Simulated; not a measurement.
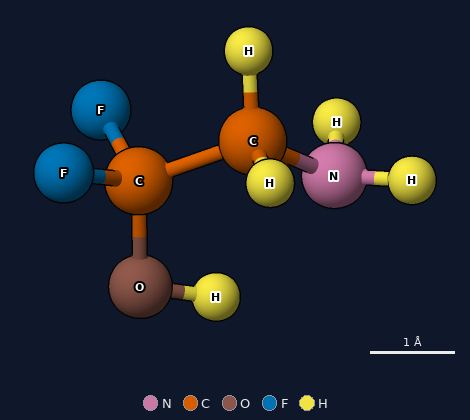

The starting structure (ball-and-stick view, seen at a tilt).

# C2H5F2NO: molecular dynamics (part 1 of 2)

The run: molecular dynamics of C2H5F2NO. Method and program: UKS revPBE-d4/6-31G*.

The geometry comes from this level: PBE0-D4/def2-TZVP.

**Input file**
```yaml
crystal:
  periodic: [false, false, false]
  atoms:
    - {symbol: N, position_ang: [0.380964, -1.212597, -0.472304]}
    - {symbol: C, position_ang: [0.609021, -0.055787, 0.374940]}
    - {symbol: C, position_ang: [-0.517283, 0.936008, 0.126490]}
    - {symbol: O, position_ang: [-1.725655, 0.345592, 0.081758]}
    - {symbol: F, position_ang: [-0.269193, 1.596057, -1.051332]}
    - {symbol: F, position_ang: [-0.525086, 1.887613, 1.078834]}
    - {symbol: H, position_ang: [0.710636, -1.051294, -1.415184]}
    - {symbol: H, position_ang: [0.840910, -2.037113, -0.114923]}
    - {symbol: H, position_ang: [0.540440, -0.359740, 1.420541]}
    - {symbol: H, position_ang: [1.565875, 0.454323, 0.223763]}
    - {symbol: H, position_ang: [-1.545030, -0.560059, -0.232083]}
basis:
  gaussian: {orbitals: "6-31G*"}
magnetization: {spin_polarized: true, initial_magnetization: 0}
hamiltonian: {xc: {name: revPBE}, dispersion: d4}
md: {timestep: 1 fs, n_steps: 30, ensemble: nve, temperature: 700, initial_velocities: maxwell_boltzmann, seed: 344}
```

Hardware: 4 threads of Arm Neoverse V1, 23 GiB of memory available, shared host.

Command:
```bash
dft run in.yaml --threads 4 --pin off --events-out ev --progress --plain --max-ram 10444MiB
```

**Output**
```
Functional definition: revPBE
  name "revPBE"
  cite "Zhang & Yang, Phys. Rev. Lett. 80, 890 (1998) doi:10.1103/PhysRevLett.80.890"
  cite "Perdew, Burke & Ernzerhof, Phys. Rev. Lett. 77, 3865 (1996) doi:10.1103/PhysRevLett.77.3865"
  parameter kappa = 1.245
  parameter beta = 0.06672455060314922
  exchange = pbe_x(kappa = kappa, mu = beta*pi^2/3)
  correlation = pbe_c(beta = beta)
1125 factors; their error is unknown
mean field evaluation 1: about -11113.8711 eV, gradient 4.9e1 eV
mean field evaluation 2: about -11100.8821 eV, gradient 7.5e1 eV
mean field evaluation 4: about -11122.4888 eV, gradient 2.8e0 eV
mean field evaluation 8: about -11122.5172 eV, gradient 8.0e-2 eV
mean field evaluation 16: about -11122.4356 eV, gradient 7.1e-5 eV
mean field -11122.43562474 eV, -408.7419701516 hartree, gradient 2.5e-5 eV, S^2 0.000000; 0 other end points of the search recorded, 0 dependent functions left out
the calculation of the forces begins
reference -11122.43564796 eV, -408.7419710048 hartree; 25, 25 occupied and 75, 75 virtual orbitals, 1125 factors
md step     0: t =     0.00 fs  T =   700.0 K  F+E_penalty+E_count = -11123.13295851 eV  E_kin = 0.814338 eV  conserved = -11122.31862052 eV  (30 SCF iters)
these checks for a lower state are left out or cut short: starts, cluster_reference, orbital_swaps, neighbouring_geometries, increment
1125 factors; their error is unknown
mean field -11122.40621423 eV, -408.7408893351 hartree, gradient 2.5e-5 eV, S^2 0.000000; 0 other end points of the search recorded, 0 dependent functions left out
the calculation of the forces begins
reference -11122.40623731 eV, -408.7408901833 hartree; 25, 25 occupied and 75, 75 virtual orbitals, 1125 factors
md step     1: t =     1.00 fs  T =   678.6 K  F+E_penalty+E_count = -11123.10318494 eV  E_kin = 0.789486 eV  conserved = -11122.31369857 eV  (31 SCF iters, 5 dispersion substeps)
[... from here on the SCF iterations and repeated set-up lines of each step are left out, up to the last step ...]
md step     2: t =     2.00 fs  T =   635.3 K  F+E_penalty+E_count = -11123.04882458 eV  E_kin = 0.739084 eV  conserved = -11122.30974048 eV  (31 SCF iters, 5 dispersion substeps)
md step     3: t =     3.00 fs  T =   610.4 K  F+E_penalty+E_count = -11123.02409064 eV  E_kin = 0.710052 eV  conserved = -11122.31403866 eV  (31 SCF iters, 5 dispersion substeps)
md step     4: t =     4.00 fs  T =   567.8 K  F+E_penalty+E_count = -11122.97543542 eV  E_kin = 0.660543 eV  conserved = -11122.31489264 eV  (32 SCF iters, 5 dispersion substeps)
md step     5: t =     5.00 fs  T =   493.5 K  F+E_penalty+E_count = -11122.88501391 eV  E_kin = 0.574063 eV  conserved = -11122.31095070 eV  (32 SCF iters, 5 dispersion substeps)
md step     6: t =     6.00 fs  T =   427.1 K  F+E_penalty+E_count = -11122.80512421 eV  E_kin = 0.496806 eV  conserved = -11122.30831785 eV  (32 SCF iters, 5 dispersion substeps)
md step     7: t =     7.00 fs  T =   402.2 K  F+E_penalty+E_count = -11122.77647855 eV  E_kin = 0.467924 eV  conserved = -11122.30855470 eV  (32 SCF iters, 5 dispersion substeps)
md step     8: t =     8.00 fs  T =   417.7 K  F+E_penalty+E_count = -11122.79685738 eV  E_kin = 0.485918 eV  conserved = -11122.31093961 eV  (33 SCF iters, 5 dispersion substeps)
md step     9: t =     9.00 fs  T =   442.0 K  F+E_penalty+E_count = -11122.82887356 eV  E_kin = 0.514251 eV  conserved = -11122.31462266 eV  (33 SCF iters, 5 dispersion substeps)
md step    10: t =    10.00 fs  T =   434.7 K  F+E_penalty+E_count = -11122.82081729 eV  E_kin = 0.505719 eV  conserved = -11122.31509795 eV  (32 SCF iters, 5 dispersion substeps)
md step    11: t =    11.00 fs  T =   397.8 K  F+E_penalty+E_count = -11122.77295716 eV  E_kin = 0.462736 eV  conserved = -11122.31022111 eV  (33 SCF iters, 5 dispersion substeps)
md step    12: t =    12.00 fs  T =   376.8 K  F+E_penalty+E_count = -11122.74950632 eV  E_kin = 0.438370 eV  conserved = -11122.31113634 eV  (33 SCF iters, 5 dispersion substeps)
md step    13: t =    13.00 fs  T =   362.7 K  F+E_penalty+E_count = -11122.73790890 eV  E_kin = 0.421908 eV  conserved = -11122.31600055 eV  (33 SCF iters, 5 dispersion substeps)
md step    14: t =    14.00 fs  T =   306.8 K  F+E_penalty+E_count = -11122.67126463 eV  E_kin = 0.356902 eV  conserved = -11122.31436301 eV  (34 SCF iters, 5 dispersion substeps)
md step    15: t =    15.00 fs  T =   221.1 K  F+E_penalty+E_count = -11122.56671749 eV  E_kin = 0.257221 eV  conserved = -11122.30949668 eV  (34 SCF iters, 5 dispersion substeps)
md step    16: t =    16.00 fs  T =   160.5 K  F+E_penalty+E_count = -11122.49382852 eV  E_kin = 0.186710 eV  conserved = -11122.30711806 eV  (33 SCF iters, 5 dispersion substeps)
md step    17: t =    17.00 fs  T =   155.1 K  F+E_penalty+E_count = -11122.48914070 eV  E_kin = 0.180387 eV  conserved = -11122.30875351 eV  (33 SCF iters, 5 dispersion substeps)
md step    18: t =    18.00 fs  T =   185.3 K  F+E_penalty+E_count = -11122.52833729 eV  E_kin = 0.215547 eV  conserved = -11122.31279003 eV  (34 SCF iters, 5 dispersion substeps)
md step    19: t =    19.00 fs  T =   204.3 K  F+E_penalty+E_count = -11122.55272612 eV  E_kin = 0.237705 eV  conserved = -11122.31502109 eV  (33 SCF iters, 5 dispersion substeps)
md step    20: t =    20.00 fs  T =   194.8 K  F+E_penalty+E_count = -11122.53733206 eV  E_kin = 0.226639 eV  conserved = -11122.31069339 eV  (33 SCF iters, 5 dispersion substeps)
md step    21: t =    21.00 fs  T =   209.2 K  F+E_penalty+E_count = -11122.54965753 eV  E_kin = 0.243416 eV  conserved = -11122.30624145 eV  (33 SCF iters, 5 dispersion substeps)
md step    22: t =    22.00 fs  T =   286.6 K  F+E_penalty+E_count = -11122.64630167 eV  E_kin = 0.333406 eV  conserved = -11122.31289605 eV  (33 SCF iters, 5 dispersion substeps)
md step    23: t =    23.00 fs  T =   359.6 K  F+E_penalty+E_count = -11122.73669788 eV  E_kin = 0.418365 eV  conserved = -11122.31833328 eV  (33 SCF iters, 5 dispersion substeps)
md step    24: t =    24.00 fs  T =   363.3 K  F+E_penalty+E_count = -11122.73771493 eV  E_kin = 0.422634 eV  conserved = -11122.31508120 eV  (33 SCF iters, 5 dispersion substeps)
md step    25: t =    25.00 fs  T =   325.5 K  F+E_penalty+E_count = -11122.68859105 eV  E_kin = 0.378704 eV  conserved = -11122.30988717 eV  (33 SCF iters, 5 dispersion substeps)
md step    26: t =    26.00 fs  T =   307.9 K  F+E_penalty+E_count = -11122.66611126 eV  E_kin = 0.358163 eV  conserved = -11122.30794779 eV  (33 SCF iters, 5 dispersion substeps)
md step    27: t =    27.00 fs  T =   335.1 K  F+E_penalty+E_count = -11122.70030705 eV  E_kin = 0.389832 eV  conserved = -11122.31047514 eV  (33 SCF iters, 5 dispersion substeps)
md step    28: t =    28.00 fs  T =   376.3 K  F+E_penalty+E_count = -11122.75300616 eV  E_kin = 0.437773 eV  conserved = -11122.31523359 eV  (33 SCF iters, 5 dispersion substeps)
md step    29: t =    29.00 fs  T =   380.7 K  F+E_penalty+E_count = -11122.75825580 eV  E_kin = 0.442887 eV  conserved = -11122.31536894 eV  (32 SCF iters, 5 dispersion substeps)
these checks for a lower state are left out or cut short: starts, cluster_reference, orbital_swaps, neighbouring_geometries, increment
1125 factors; their error is unknown
mean field -11122.01673007 eV, -408.7265760565 hartree, gradient 2.7e-5 eV, S^2 0.000000; 0 other end points of the search recorded, 0 dependent functions left out
the calculation of the forces begins
reference -11122.01675226 eV, -408.7265768718 hartree; 25, 25 occupied and 75, 75 virtual orbitals, 1125 factors
1125 factors; their error is unknown
mean field evaluation 256: about -11122.0628 eV, gradient 3.3e0 eV
mean field -11122.01673007 eV, -408.7265760565 hartree, gradient 3.8e-5 eV, S^2 0.000000; 1 other end points of the search recorded, 0 dependent functions left out
the calculation of the forces begins
reference -11122.01675226 eV, -408.7265768718 hartree; 25, 25 occupied and 75, 75 virtual orbitals, 1125 factors
md step    30: t =    30.00 fs  T =   356.2 K  F+E_penalty+E_count = -11122.72296097 eV  E_kin = 0.414333 eV  conserved = -11122.30862830 eV  (33 SCF iters, 5 dispersion substeps)
```

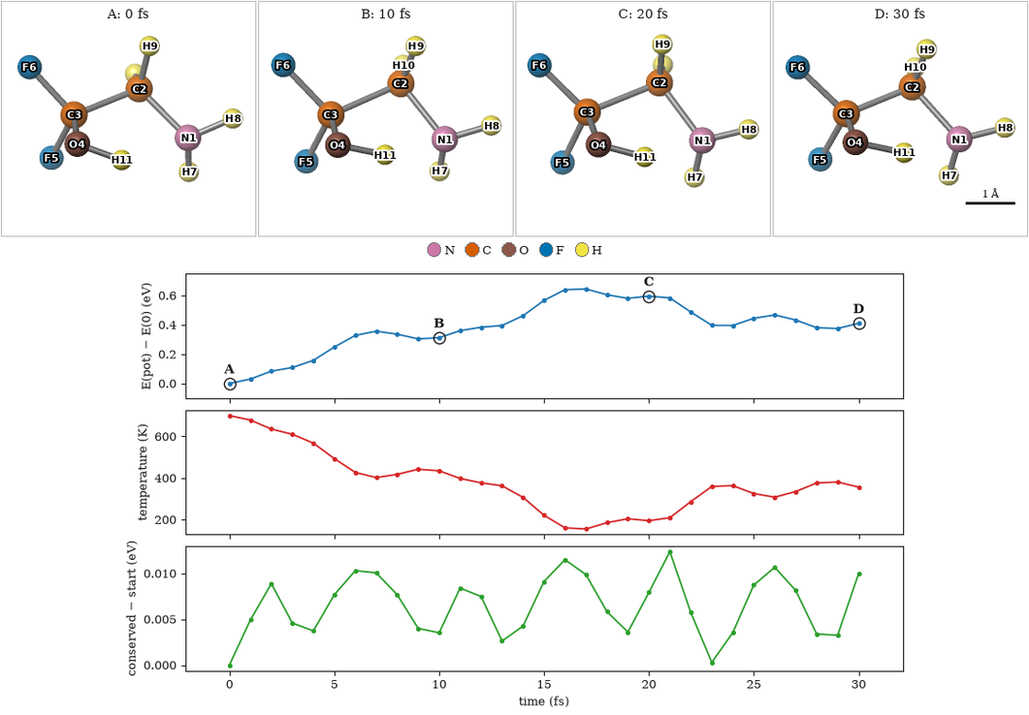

Frames of the molecular dynamics (ball-and-stick, seen at a tilt) above the curves, on which the letters mark them. The trajectory kept here has 31 frames over 30 fs. The temperature starts at 700 K, ranges from 155 to 700 K and averages 276 K over the second half. The potential energy ends 0.410 eV above its first value. The conserved quantity stays within 0.012 eV. After an unweighted best fit of the last frame on the first, the root-mean-square displacement is 0.18 Å, and H11 has moved furthest (0.37 Å).

```
Total energy: -11122.72298315 eV, -408.7525303784 hartree
Atom 0 at     0.297068    -1.237756    -0.472192 Å, force    -1.312720     2.739670    -1.124137 eV/Å
Atom 1 at     0.593614    -0.095782     0.424396 Å, force     1.981014    -0.258314    -0.519077 eV/Å
Atom 2 at    -0.470997     0.944203     0.133070 Å, force    -0.692953     1.436465     0.273636 eV/Å
Atom 3 at    -1.604317     0.262845     0.075624 Å, force    -1.418854    -0.979281    -0.229347 eV/Å
Atom 4 at    -0.301534     1.650748    -1.078453 Å, force     0.845499    -0.329517     0.034408 eV/Å
Atom 5 at    -0.556559     1.954962     1.079831 Å, force     0.455859    -0.484546     0.040498 eV/Å
Atom 6 at     0.465891    -0.889222    -1.419040 Å, force     0.106499    -0.363808    -0.355613 eV/Å
Atom 7 at     0.817786    -2.044994    -0.325416 Å, force     1.430972    -1.993279     0.628973 eV/Å
Atom 8 at     0.463606    -0.515827     1.398519 Å, force    -0.275138     0.150989     1.326529 eV/Å
Atom 9 at     1.628587     0.278619     0.362010 Å, force     0.083115     0.181867    -0.174307 eV/Å
Atom 10 at    -1.188325    -0.640753    -0.213481 Å, force    -1.203293    -0.100245     0.098439 eV/Å
Dipole moment:     0.682042    -0.747702    -0.078176 e Å
```

**Trajectory as extended XYZ (Å, eV, eV/Å), 31 frames, from step=0 to step=30**
```
11
Properties=species:S:1:pos:R:3:forces:R:3 step=0 time_fs=0.0 energy=-11123.13296 temperature=700.0
N     0.3810   -1.2126   -0.4723   -0.6570  -0.2235  -0.0144
C     0.6090   -0.0558    0.3749    0.2186   0.0466   0.1163
C    -0.5173    0.9360    0.1265    0.2027  -0.2632  -0.0408
O    -1.7257    0.3456    0.0818   -1.1992   0.1591   0.3014
F    -0.2692    1.5961   -1.0513    0.3034   0.4840  -1.0672
F    -0.5251    1.8876    1.0788    0.0206   0.8118   0.9467
H     0.7106   -1.0513   -1.4152    0.1970   0.1231  -0.4802
H     0.8409   -2.0371   -0.1149    0.3013  -0.4458   0.1705
H     0.5404   -0.3597    1.4205    0.0094  -0.1494   0.3394
H     1.5659    0.4543    0.2238    0.3854   0.1907  -0.0010
H    -1.5450   -0.5601   -0.2321    0.2177  -0.7333  -0.2707
11
Properties=species:S:1:pos:R:3:forces:R:3 step=1 time_fs=1.0 energy=-11123.10318 temperature=678.6
N     0.3751   -1.2165   -0.4706   -1.2033   1.4043  -0.8229
C     0.6171   -0.0623    0.3809    0.0507  -0.2037   0.7176
C    -0.5134    0.9358    0.1203    0.1325   0.1173   0.5472
O    -1.7231    0.3421    0.0789   -0.8743   0.2193   0.2730
F    -0.2751    1.5997   -1.0570    0.3948   0.3886  -0.9344
F    -0.5275    1.8948    1.0841    0.0886   0.4976   0.5715
H     0.7072   -1.0137   -1.4088    0.1131  -0.1262  -0.3906
H     0.8205   -2.0178   -0.1306    1.0488  -1.7769   0.6412
H     0.5503   -0.4126    1.4346   -0.0446   0.2961  -0.2377
H     1.5876    0.4321    0.2445    0.2631   0.1737  -0.0310
H    -1.4986   -0.5555   -0.2255    0.0306  -0.9901  -0.3338
11
Properties=species:S:1:pos:R:3:forces:R:3 step=2 time_fs=2.0 energy=-11123.04882 temperature=635.3
N     0.3685   -1.2195   -0.4695   -1.2681   2.2203  -1.3850
C     0.6253   -0.0690    0.3873    0.0236  -0.3809   1.1588
C    -0.5095    0.9358    0.1146    0.0070   0.4551   1.0511
O    -1.7211    0.3387    0.0762   -0.4221  -0.1685   0.1006
F    -0.2807    1.6036   -1.0631    0.4820   0.2903  -0.7847
F    -0.5298    1.9021    1.0897    0.1593   0.2063   0.2220
H     0.7048   -0.9773   -1.4062   -0.0145  -0.4154  -0.1416
H     0.8101   -2.0156   -0.1401    1.3368  -2.2531   0.7294
H     0.5598   -0.4626    1.4464   -0.0960   0.7017  -0.6619
H     1.6118    0.4116    0.2650    0.0396   0.1075  -0.0501
H    -1.4518   -0.5603   -0.2220   -0.2475  -0.7633  -0.2385
11
Properties=species:S:1:pos:R:3:forces:R:3 step=3 time_fs=3.0 energy=-11123.02409 temperature=610.4
N     0.3610   -1.2209   -0.4694   -0.6600   1.6944  -1.3694
C     0.6334   -0.0759    0.3948    0.0760  -0.4429   1.3509
C    -0.5055    0.9360    0.1097   -0.1585   0.7126   1.4449
O    -1.7194    0.3352    0.0735    0.1162  -0.7543  -0.1206
F    -0.2861    1.6076   -1.0696    0.5621   0.1908  -0.6156
F    -0.5321    1.9096    1.0954    0.2263  -0.0529  -0.0902
H     0.7023   -0.9449   -1.4050   -0.1253  -0.6853   0.0945
H     0.8125   -2.0348   -0.1426    0.9084  -1.4141   0.2907
H     0.5684   -0.5058    1.4518   -0.1490   1.0019  -0.8428
H     1.6363    0.3921    0.2850   -0.2172   0.0281  -0.0698
H    -1.4074   -0.5725   -0.2209   -0.5790  -0.2782  -0.0726
11
Properties=species:S:1:pos:R:3:forces:R:3 step=4 time_fs=4.0 energy=-11122.97544 temperature=567.8
N     0.3530   -1.2211   -0.4702    0.1986   0.5251  -1.0043
C     0.6416   -0.0833    0.4033    0.1210  -0.3901   1.2686
C    -0.5017    0.9369    0.1059   -0.3343   0.8766   1.7212
O    -1.7175    0.3312    0.0708    0.6362  -1.2425  -0.2912
F    -0.2913    1.6117   -1.0764    0.6309   0.0898  -0.4248
F    -0.5343    1.9171    1.1011    0.2828  -0.2778  -0.3620
H     0.6985   -0.9191   -1.4028   -0.1854  -0.8770   0.2070
H     0.8236   -2.0677   -0.1423    0.1625  -0.0113  -0.3178
H     0.5755   -0.5395    1.4492   -0.2047   1.1595  -0.7656
H     1.6589    0.3729    0.3043   -0.4327  -0.0309  -0.0988
H    -1.3686   -0.5874   -0.2204   -0.8749   0.1786   0.0677
11
Properties=species:S:1:pos:R:3:forces:R:3 step=5 time_fs=5.0 energy=-11122.88501 temperature=493.5
N     0.3452   -1.2210   -0.4717    0.8671  -0.4677  -0.5896
C     0.6499   -0.0909    0.4128    0.0859  -0.2326   0.9018
C    -0.4982    0.9385    0.1035   -0.4845   0.9533   1.8846
O    -1.7153    0.3265    0.0679    1.0514  -1.4940  -0.3698
F    -0.2961    1.6158   -1.0835    0.6847  -0.0128  -0.2118
F    -0.5363    1.9245    1.1066    0.3229  -0.4703  -0.5951
H     0.6930   -0.9017   -1.3987   -0.1881  -0.9565   0.1633
H     0.8362   -2.1006   -0.1451   -0.4494   1.1105  -0.7476
H     0.5807   -0.5621    1.4392   -0.2645   1.1529  -0.4390
H     1.6772    0.3534    0.3226   -0.5518  -0.0485  -0.1394
H    -1.3381   -0.6005   -0.2193   -1.0737   0.4658   0.1426
11
Properties=species:S:1:pos:R:3:forces:R:3 step=6 time_fs=6.0 energy=-11122.80512 temperature=427.1
N     0.3379   -1.2212   -0.4736    1.2276  -1.0296  -0.2182
C     0.6583   -0.0987    0.4230   -0.0676   0.0186   0.2619
C    -0.4950    0.9408    0.1027   -0.5795   0.9567   1.9438
O    -1.7125    0.3209    0.0647    1.3196  -1.4949  -0.3569
F    -0.3005    1.6200   -1.0906    0.7205  -0.1157   0.0209
F    -0.5382    1.9315    1.1117    0.3427  -0.6338  -0.7929
H     0.6857   -0.8934   -1.3930   -0.1424  -0.9149  -0.0182
H     0.8446   -2.1229   -0.1550   -0.7874   1.6893  -0.9145
H     0.5834   -0.5737    1.4250   -0.3303   0.9781   0.1074
H     1.6903    0.3334    0.3397   -0.5465  -0.0170  -0.1875
H    -1.3179   -0.6092   -0.2169   -1.1566   0.5633   0.1540
11
Properties=species:S:1:pos:R:3:forces:R:3 step=7 time_fs=7.0 energy=-11122.77648 temperature=402.2
N     0.3315   -1.2222   -0.4756    1.3132  -1.1687   0.0871
C     0.6666   -0.1065    0.4335   -0.3428   0.3243  -0.5627
C    -0.4923    0.9439    0.1034   -0.6054   0.8985   1.9069
O    -1.7088    0.3144    0.0614    1.4250  -1.2650  -0.2633
F    -0.3046    1.6241   -1.0977    0.7374  -0.2156   0.2678
F    -0.5398    1.9383    1.1165    0.3410  -0.7722  -0.9589
H     0.6771   -0.8938   -1.3874   -0.0710  -0.7659  -0.2802
H     0.8454   -2.1290   -0.1737   -0.8584   1.7445  -0.8493
H     0.5828   -0.5759    1.4119   -0.3998   0.6751   0.7745
H     1.6981    0.3133    0.3549   -0.4172   0.0590  -0.2352
H    -1.3088   -0.6125   -0.2129   -1.1220   0.4859   0.1134
11
Properties=species:S:1:pos:R:3:forces:R:3 step=8 time_fs=8.0 energy=-11122.79686 temperature=417.7
N     0.3260   -1.2239   -0.4776    1.1502  -0.8624   0.2580
C     0.6747   -0.1141    0.4435   -0.7187   0.5858  -1.3472
C    -0.4901    0.9477    0.1057   -0.5654   0.7843   1.7794
O    -1.7043    0.3071    0.0579    1.3633  -0.8138  -0.0964
F    -0.3084    1.6280   -1.1047    0.7367  -0.3080   0.5210
F    -0.5413    1.9447    1.1208    0.3196  -0.8887  -1.0954
H     0.6677   -0.9016   -1.3846   -0.0108  -0.5448  -0.5288
H     0.8380   -2.1185   -0.2006   -0.6587   1.2866  -0.5816
H     0.5785   -0.5716    1.4062   -0.4562   0.3571   1.3366
H     1.7020    0.2937    0.3679   -0.1932   0.1639  -0.2733
H    -1.3104   -0.6111   -0.2079   -0.9668   0.2401   0.0278
11
Properties=species:S:1:pos:R:3:forces:R:3 step=9 time_fs=9.0 energy=-11122.82887 temperature=442.0
N     0.3213   -1.2262   -0.4794    0.7341  -0.0362   0.1975
C     0.6822   -0.1212    0.4524   -1.1552   0.6814  -1.7848
C    -0.4883    0.9521    0.1093   -0.4781   0.6119   1.5663
O    -1.6990    0.2993    0.0543    1.1468  -0.1563   0.1351
F    -0.3117    1.6318   -1.1115    0.7219  -0.3880   0.7719
F    -0.5427    1.9506    1.1245    0.2825  -0.9854  -1.2033
H     0.6583   -0.9147   -1.3868   -0.0017  -0.3004  -0.6541
H     0.8243   -2.0956   -0.2329   -0.1577   0.2894  -0.1377
H     0.5698   -0.5639    1.4133   -0.4621   0.1746   1.4985
H     1.7040    0.2757    0.3782    0.0635   0.2700  -0.2930
H    -1.3213   -0.6074   -0.2026   -0.6940  -0.1609  -0.0963
```

The run behind this (11 atoms in its input) took 55 s of wall time on 4 threads of Arm Neoverse V1. The machine was shared, so the time is rough. The program was a development build.
